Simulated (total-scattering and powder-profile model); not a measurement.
# Preferred orientation in the powder pattern of MnCoSb

MnCoSb in the tetragonal space group P4/nmm; a = 4.046 Å and c = 6.012 Å (computed by DFT). The lines were simulated for Cu Kα₁ and Kα₂ radiation, once for crystallites that point in all directions alike and once for a sample with a preferred orientation. Lines that stand closer than their width are drawn as one, and each pattern is scaled to its own strongest.

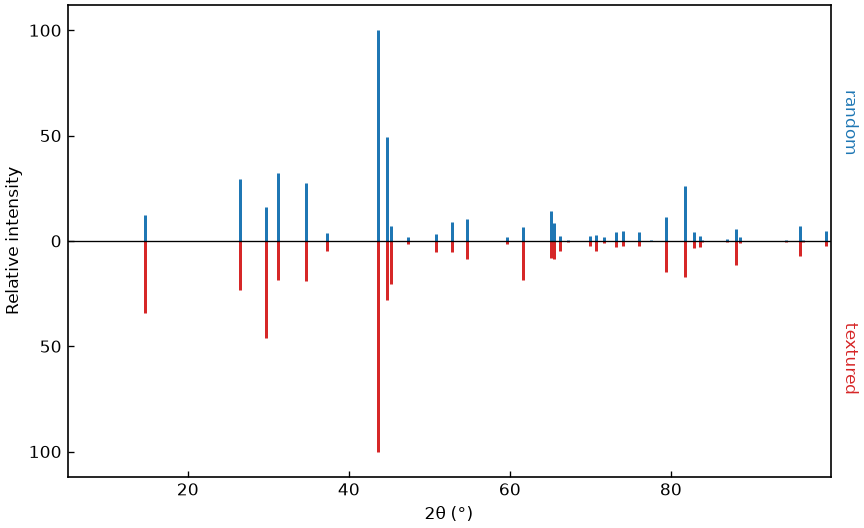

(002) at 29.7° changes most, from 16 % to 46 % of the strongest peak. The texture follows the March–Dollase function with parameter 0.7, under 1: crystallites lie mostly with (001) planes parallel to the sample's surface, as plates do, and reflections of planes near to them gain. Positions don't change, so such a pattern still fits the lattice but not the intensities that the structure alone would give. The run says nothing on whether this crystal structure is the stable one.
